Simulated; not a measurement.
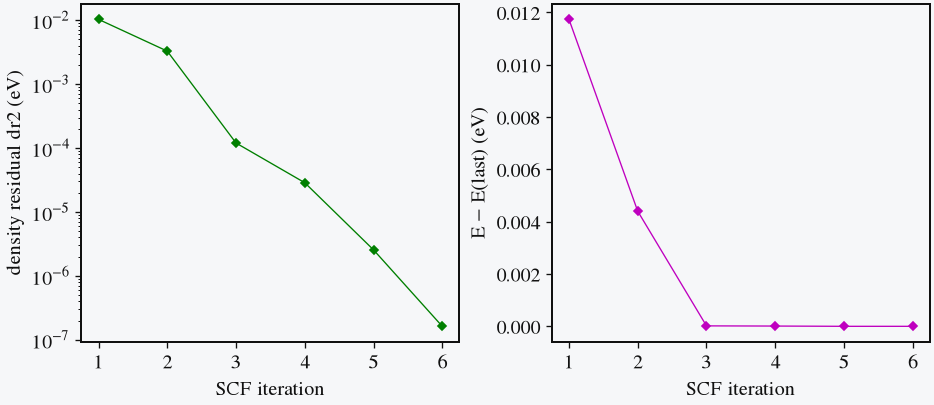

The plot shows the SCF iterations of a calculation: density residual dr2, Harris–Foulkes energy less its last value. The starting density is a sum of atomic densities corrected by a trained network.

MoS$_{2}$ (6 atoms in the cell), run with an electronic-structure code.

```
crystal:
  lattice:
    - [3.1493511256, 0.0, 0.0]
    - [-1.5746755628, 2.7274180802, 0.0]
    - [0.0, 0.0, 12.090753884]
  atoms:
    - { symbol: Mo, position: [0.3333333333, 0.6666666667, 0.25] }
    - { symbol: Mo, position: [0.6666666667, 0.3333333333, 0.75] }
    - { symbol: S, position: [0.3382454734, 0.7399960918, 0.6204905688] }
    - { symbol: S, position: [0.6666666667, 0.3333333333, 0.1204905688] }
    - { symbol: S, position: [0.3333333333, 0.6666666667, 0.8795094312] }
    - { symbol: S, position: [0.6666666667, 0.3333333333, 0.3795094312] }
basis:
  ecutwfc: 420
kpoints:
  mp_grid: { grid: [18, 18, 6] }
hamiltonian:
  xc: pbe
  dispersion: d3bj
scf:
  occupations: { method: gaussian, width: 0.05 }
output:
  forces: true
  eigenvalues: true
  stress: true
```

Launched with:
```bash
dft run input.yaml --threads 2 --pin off --max-ram 5120MiB --backend cpu --events-out ev --progress --plain --runs-dir out
```

Did the calculation converge?

It was still iterating, at step 6, when the time limit ended it. The residual is still falling at the last step (down to 1.6 × 10⁻⁷).
